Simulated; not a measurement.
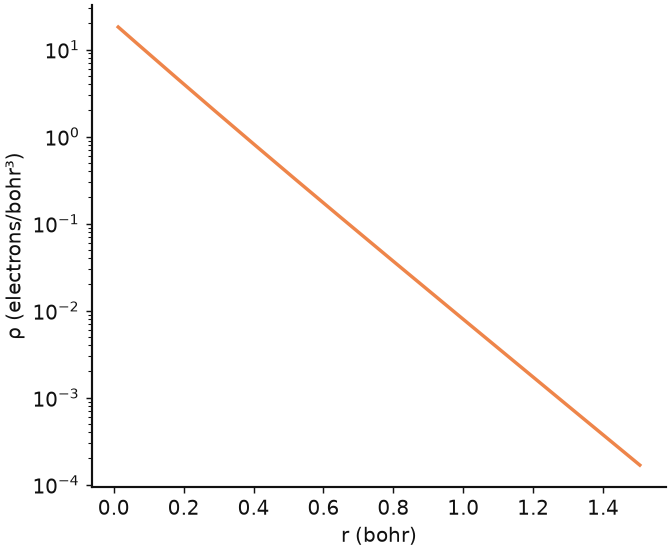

The Be³⁺ ion in the configuration 1s1. Computed with the in-house radial solver: scalar-relativistic Kohn-Sham, PBE, spin-unpolarised, spherical densities, finite nucleus.

The plot shows the electron density ρ(r) on a logarithmic scale.

Question: What does the plot show?

Answer: The density falls from 18 electrons/bohr³ at the inner end (r = 0.013 bohr) to 0.001 at r = 1.27 bohr, a common measure of the size of an atom or ion. The highest occupied orbital, 1s (⟨r⟩ = 0.383 bohr, −185.9 eV), is also the most diffuse and sets the fall-off far out: over the last part drawn ln ρ falls by 7.6 per bohr, against 2√(−2ε) = 7.4 for the pure exponential.

The run behind this needed 0.04 s (wall time) on one thread (processor not recorded).
